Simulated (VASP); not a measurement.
# RbCl: infrared lines

RbCl (space group Fm3̄m, No. 225), a = 6.382 Å. The modes were computed with LDA in VASP (12 × 12 × 12 k-points), at the computed lattice constants. Each line is drawn with a width of 4 cm⁻¹, chosen for the plot; the lines are those of transverse modes, and the longitudinal ones of polar modes lie higher.

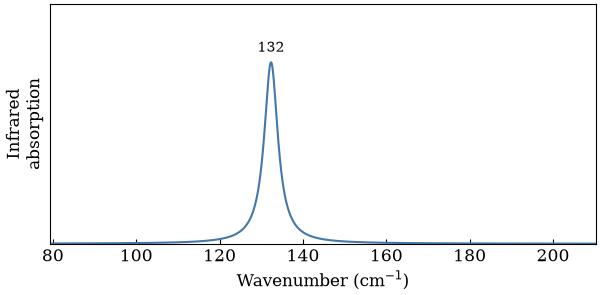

With two atoms in the primitive cell there are 3 optical modes. The two transverse ones lie at 132.3 cm⁻¹; the longitudinal one is lifted by its electric field.

Cost of the run (VASP, DFPT phonons and dielectric response, LDA, RbCl, 2 atoms, k-mesh 12×12×12, cutoff 500 eV): 5.1 min of wall time on 4 MPI ranks of Intel Xeon Platinum 8488C (Sapphire Rapids), shared host.
